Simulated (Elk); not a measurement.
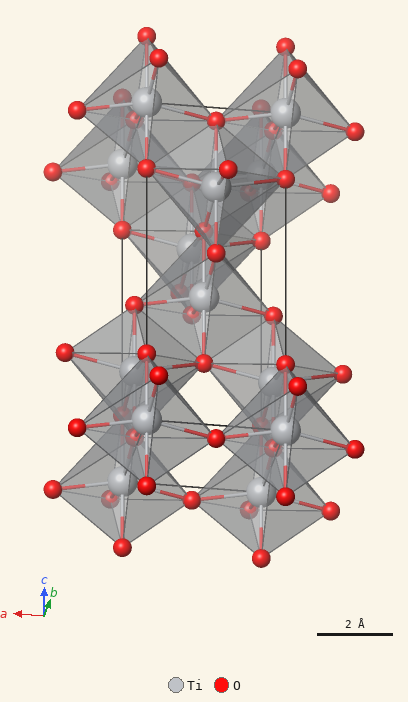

Figure 1. The structure as given in the input (polyhedral view of the cell 2 times as large as that of the calculation, set on its symmetry axes, seen at an oblique angle; polyhedra are completed across the faces of the cell).

## TiO$_{2}$: single-point calculation

The run: single-point calculation of TiO$_{2}$ (I4₁/amd, 6 atoms in the cell). Method and program: DFT, LDA (Perdew-Wang), all-electron APW+lo, Dirac cores, scalar-relativistic bands; ground state, no spin polarisation (Elk 11.2.3 (patched build)).

The structure derives from an entry of the Crystallography Open Database. It belongs to a series of runs on one base structure; here: rgkmax = 9.0.

### Input file (elk.in)
```
tasks
  0

xctype
  3

rgkmax
  9.0

gmaxvr
  14.0

lmaxapw
  9

lmaxo
  7

lmaxi
  2

nrmtscf
  1.5

lradstp
  4

nempty
  5

epspot
  1e-06

epsengy
  0.0001

maxscl
  150

swidth
  0.001

sppath
  './'

avec
  -3.57555080040 3.57555080040 8.98999409268
  3.57555080040 -3.57555080040 8.98999409268
  3.57555080040 3.57555080040 -8.98999409268

atoms
  2
  'Ti.in'
  2
  0.000000000000 0.000000000000 0.000000000000   0.000 0.000 0.000
  0.750000000000 0.250000000000 0.500000000000   0.000 0.000 0.000
  'O.in'
  4
  0.208100000000 0.208100000000 0.000000000000   0.000 0.000 0.000
  0.958100000000 0.458100000000 0.500000000000   0.000 0.000 0.000
  0.541900000000 0.041900000000 0.500000000000   0.000 0.000 0.000
  0.791900000000 0.791900000000 0.000000000000   0.000 0.000 0.000

ngridk
  6 6 6
```

Run on 2 threads of Arm Neoverse V1, 24 GiB of memory available, shared host.

Launch command:
```bash
OMP_NUM_THREADS=2 elk
```

### Standard output
```
┌─────────────────────────────────┐
│ Elk code version 11.2.3 started │
└─────────────────────────────────┘

┌──────────────────┐
│ Current task : 0 │
└──────────────────┘

Info(findsymcrys): atomic basis shift (lattice) :
  0.1250000000      0.3750000000      0.2500000000
See GEOMETRY.OUT for new atomic positions

┌──────────────────┐
│ Elk code stopped │
└──────────────────┘
```

### INFO.OUT (set-up, first and last loops)
```
┌─────────────────────────┐
│ Elk code version 11.2.3 │
└─────────────────────────┘

All units are atomic (Hartree, Bohr, etc.)

┌─────────────────────────────────────────────────┐
│ Ground-state run starting from atomic densities │
└─────────────────────────────────────────────────┘

Lattice vectors :
  -3.575550800       3.575550800       8.989994093
   3.575550800      -3.575550800       8.989994093
   3.575550800       3.575550800      -8.989994093

Reciprocal lattice vectors :
 -0.2863557813E-16  0.8786318050      0.3494543624
  0.8786318050     -0.2863557813E-16  0.3494543624
  0.8786318050      0.8786318050     -0.5617319745E-19

Unit cell volume      :    459.7326023
Brillouin zone volume :   0.5395532364

Muffin-tin inner radius fraction :   0.1000000000E-01

Nuclei treated as point charges

Species : 1 (Ti)
 parameters loaded from : Ti.in
 name : titanium
 nuclear charge    :   -22.00000000
 electronic charge :    22.00000000
 atomic mass :    87256.20317
 muffin-tin radius :    1.910000000
 number of radial points in muffin-tin :    749
 inner part over the whole radius :   0.9816771956E-02
 number on inner part of muffin-tin    :    529
 approximate nuclear radius :   0.6805665174E-04
 number of mesh points to nuclear radius :    262
 atomic positions (lattice), magnetic fields (Cartesian) :
  1 :   0.12500000  0.37500000  0.25000000    0.00000000  0.00000000  0.00000000
  2 :  -0.12500000 -0.37500000 -0.25000000    0.00000000  0.00000000  0.00000000

Species : 2 (O)
 parameters loaded from : O.in
 name : oxygen
 nuclear charge    :   -8.000000000
 electronic charge :    8.000000000
 atomic mass :    29165.12205
 muffin-tin radius :    1.430000000
 number of radial points in muffin-tin :    449
 inner part over the whole radius :   0.9427424760E-02
 number on inner part of muffin-tin    :    309
 approximate nuclear radius :   0.5115538663E-04
 number of mesh points to nuclear radius :    142
 atomic positions (lattice), magnetic fields (Cartesian) :
  1 :   0.33310000 -0.41690000  0.25000000    0.00000000  0.00000000  0.00000000
  2 :   0.08310000 -0.16690000 -0.25000000    0.00000000  0.00000000  0.00000000
  3 :  -0.33310000  0.41690000 -0.25000000    0.00000000  0.00000000  0.00000000
  4 :  -0.08310000  0.16690000  0.25000000    0.00000000  0.00000000  0.00000000

Total number of atoms per unit cell :    6
Total muffin-tin volume :    107.3694581
 ratio of muffin-tin to unit cell volume :   0.2335476266

Spin treatment :
 spin-unpolarised

Number of Bravais lattice symmetries :   16
Number of crystal symmetries         :   16
Crystal has inversion symmetry
Real symmetric eigensolver will be used

k-point grid :      6     6     6
k-point offset :    0.000000000       0.000000000       0.000000000
k-point set is reduced with full crystal symmetry group
Total number of k-points :       30

Muffin-tin radius times maximum |G+k| :    9.000000000
 using average radius
Maximum |G+k| for APW functions       :    5.660377358
Maximum (1/2)|G+k|²                   :    16.01993592
Maximum |G| for potential and density :    14.00000000
Constant for pseudocharge density :    7
 order of it for each species :   14  14
 order of it for pair densities of each species (exact exchange by exxq0 0: 15) :   14  13
Radial integration step length :    4

G-vector grid sizes :     48    48    48
Number of G-vectors :    21249

Maximum angular momentum used for
 APW functions            :    9
 outer part of muffin-tin :    7
 inner part of muffin-tin :    2

Total nuclear charge    :   -76.00000000
Total core charge       :    28.00000000
Total valence charge    :    48.00000000
Total excess charge     :    0.000000000
Total electronic charge :    76.00000000

Effective Wigner radius, rₛ :    1.130319016

Number of empty states         :     30
Total number of valence states :     55
Total number of core states    :     28

Third-order local-orbitals added for an l without core states : T
Total number of local-orbitals :     68

Exchange-correlation functional :      3     0     0
 Perdew-Wang/Ceperley-Alder, Phys. Rev. B 45, 13244 (1992)
 gradient requirement :    0
 local density approximation (LDA)

Smearing type :    3
 Fermi-Dirac
Smearing width :   0.1000000000E-02
Effective electronic temperature (K) :    315.7750248

Mixing type :    3
 Broyden mixing, J. Phys. A: Math. Gen. 17, L317 (1984)

Kohn-Sham potential initialised from atomic data

┌──────────────────────────────┐
│ Self-consistent loop started │
└──────────────────────────────┘

┌─────────────────┐
│ Loop number : 1 │
└─────────────────┘

Energies :
 Fermi                       :    -0.48944613446449E-02
 sum of occupied eigenvalues :     -1154.5264562985
 electron kinetic            :      2017.6237160157
 core electron kinetic       :      1811.3123652237
 Coulomb                     :     -3908.3313928350
 Coulomb potential           :     -3020.2278978353
 nuclear-nuclear             :     -330.62805901992
 electron-nuclear            :     -4142.0068783755
 Hartree                     :      564.30354456046
 Madelung                    :     -2398.2174439173
 xc potential                :     -151.92227447887
 exchange                    :     -107.71473832763
 correlation                 :     -5.8987596346186
 electron entropic           :    -0.22856061133903E-11
 total energy                :     -2004.3211747815

Charges :
 core                        :    28.00000000
 valence                     :    48.00000000
 interstitial                :    10.11722046
 muffin-tins (core leakage)
  species : 1 (Ti)
   atom 1                    :    18.47065889     ( -0.5527452771E-06)
   atom 2                    :    18.47065889     ( -0.5527452771E-06)
  species : 2 (O)
   atom 1                    :    7.235365439     (  0.3504495072E-07)
   atom 2                    :    7.235365439     (  0.3504495072E-07)
   atom 3                    :    7.235365439     (  0.3504495072E-07)
   atom 4                    :    7.235365439     (  0.3504495072E-07)
 total in muffin-tins        :    65.88277954
 total calculated charge     :    75.99924813
 total charge                :    76.00000000
 error                       :   0.7518701100E-03

[... loops left out ...]

┌──────────────────┐
│ Loop number : 17 │
└──────────────────┘

Energies :
 Fermi                       :     0.19195121429625
 sum of occupied eigenvalues :     -1146.8667375492
 electron kinetic            :      2017.6272761575
 core electron kinetic       :      1811.1041555461
 Coulomb                     :     -3908.3262168035
 Coulomb potential           :     -3015.2041481177
 nuclear-nuclear             :     -330.62805901992
 electron-nuclear            :     -4147.1536345274
 Hartree                     :      569.45547674380
 Madelung                    :     -2400.7241427447
 xc potential                :     -149.28986558897
 exchange                    :     -107.09103430055
 correlation                 :     -5.8697041315502
 electron entropic           :    -0.22025845444252E-11
 total energy                :     -2003.6596790781

Charges :
 core                        :    28.00000000
 valence                     :    48.00000000
 interstitial                :    11.09145714
 muffin-tins (core leakage)
  species : 1 (Ti)
   atom 1                    :    19.20643227     ( -0.5595538894E-06)
   atom 2                    :    19.20643227     ( -0.5595538894E-06)
  species : 2 (O)
   atom 1                    :    6.623919580     (  0.4849458879E-07)
   atom 2                    :    6.623919580     (  0.4849458879E-07)
   atom 3                    :    6.623919580     (  0.4849458879E-07)
   atom 4                    :    6.623919580     (  0.4849458879E-07)
 total in muffin-tins        :    64.90854286
 total calculated charge     :    75.99929930
 total charge                :    76.00000000
 error                       :   0.7007046416E-03

┌──────────────────────────────┐
│ Self-consistent loop stopped │
└──────────────────────────────┘

Wrote STATE.OUT
```

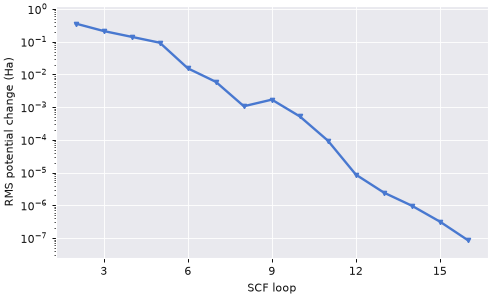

Figure 2. Convergence of the self-consistent field: RMS potential change against the SCF loop. The residual falls almost steadily, with no more than small rises.

### Key numbers

| quantity | value |
| --- | --- |
| outcome | converged |
| space group (tolerance 0.01 Å) | I4₁/amd (141) |
| total energy | −2003.659679 hartree |
| Fermi energy | 0.191951 hartree |
| gap on the k-point mesh | 2.05 eV |
| wall time | 7.2 min (CPU time 14 min) |
| peak memory | 0.32 GiB |

### Notes

Settings chosen away from the usual ones: rgkmax = 9.0.
